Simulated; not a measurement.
**Run report: GeH3SO (charge −1), single-point calculation**

The run: single-point calculation of GeH3SO, charge −1. Method and program: RKS PBE0-D4/def2-TZVPPD.

The geometry is a minimum found at another level. The geometry comes from this level: PBE0-D4/def2-TZVPD.

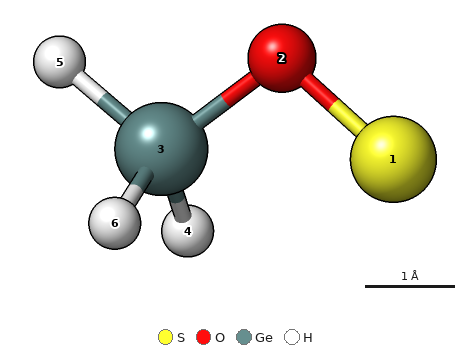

*The structure as given in the input (ball-and-stick view, seen at a tilt; atoms are numbered from 1 in the order of the input). Sticks mark near contacts.*

Bond lengths as drawn: Ge–H 1.55 to 1.57 Å, Ge–O 1.76 Å and O–S 1.76 Å.

Input:
```yaml
crystal:
  periodic: [false, false, false]
  atoms:
    - {symbol: S, position_ang: [0.281816, -1.954529, 1.209950]}
    - {symbol: O, position_ang: [1.132520, -0.790298, 0.196950]}
    - {symbol: Ge, position_ang: [-0.102071, 0.386332, -0.225863]}
    - {symbol: H, position_ang: [-1.259928, -0.222598, -1.050242]}
    - {symbol: H, position_ang: [0.618417, 1.447815, -1.133654]}
    - {symbol: H, position_ang: [-0.670754, 1.133278, 1.002839]}
basis:
  gaussian: {orbitals: "def2-TZVPPD.json"}
total_charge: -1
hamiltonian: {xc: pbe0, dispersion: d4}
output: {orbitals: {seedname: orbitals}}
```

Machine: 2 threads of Arm Neoverse V1, 23 GiB of memory available, shared host.

Run as:
```bash
dft run in.yaml --threads 2 --pin off --events-out ev --progress --plain --max-ram 4352MiB
```

Output:
```
Functional definition: PBE0
  name "PBE0"
  cite "Adamo & Barone, J. Chem. Phys. 110, 6158 (1999) doi:10.1063/1.478522"
  cite "Perdew, Burke & Ernzerhof, Phys. Rev. Lett. 77, 3865 (1996) doi:10.1103/PhysRevLett.77.3865"
  parent pbe
  parameter a = 0.25
  parameter kappa = 0.804
  parameter beta = 0.06672455060314922
  exchange = (1 - a)*pbe_x(kappa = kappa, mu = beta*pi^2/3) + a*exact_x
  correlation = pbe_c(beta = beta)
1143 factors; their error is unknown
mean field evaluation 1: about -69436.5857 eV, gradient 2.9e1 eV
mean field evaluation 2: about -69435.9588 eV, gradient 3.7e1 eV
mean field evaluation 4: about -69437.7829 eV, gradient 3.3e0 eV
mean field evaluation 8: about -69437.8018 eV, gradient 3.7e-2 eV
mean field evaluation 16: about -69438.0651 eV, gradient 3.9e-5 eV
mean field -69438.06512392 eV, -2551.8018264932 hartree, gradient 3.9e-5 eV, S^2 0.000000; 0 other end points of the search recorded, 0 dependent functions left out
reference -69438.06516392 eV, -2551.8018279631 hartree; 30, 30 occupied and 166, 166 virtual orbitals, 1143 factors
Total energy: -69438.18602755 eV, -2551.8062696194 hartree
```

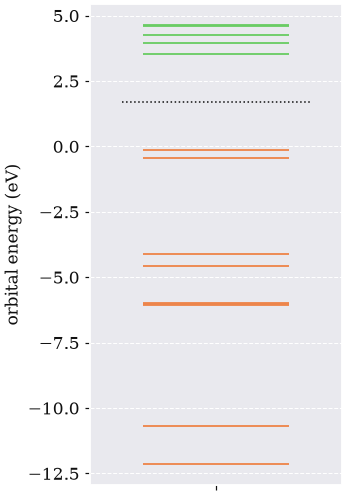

*Orbital energies near the frontier; the dotted line parts filled from empty levels, and levels within 0.02 eV of each other stand side by side.*

Highest filled −0.15 eV, lowest empty 3.53 eV, 3.68 eV apart.

Key numbers:

| quantity | value |
| --- | --- |
| outcome | converged |
| total energy | −69438.1860 eV |
| mean-field energy | −69438.0652 eV |
| dispersion energy | −0.1209 eV |
| SCF solution under orbital rotations | stable |
| HOMO | −0.15 eV |
| LUMO | 3.53 eV |
| wall time | 4.4 s (CPU time 8.1 s) |
| peak memory | 0.44 GiB |
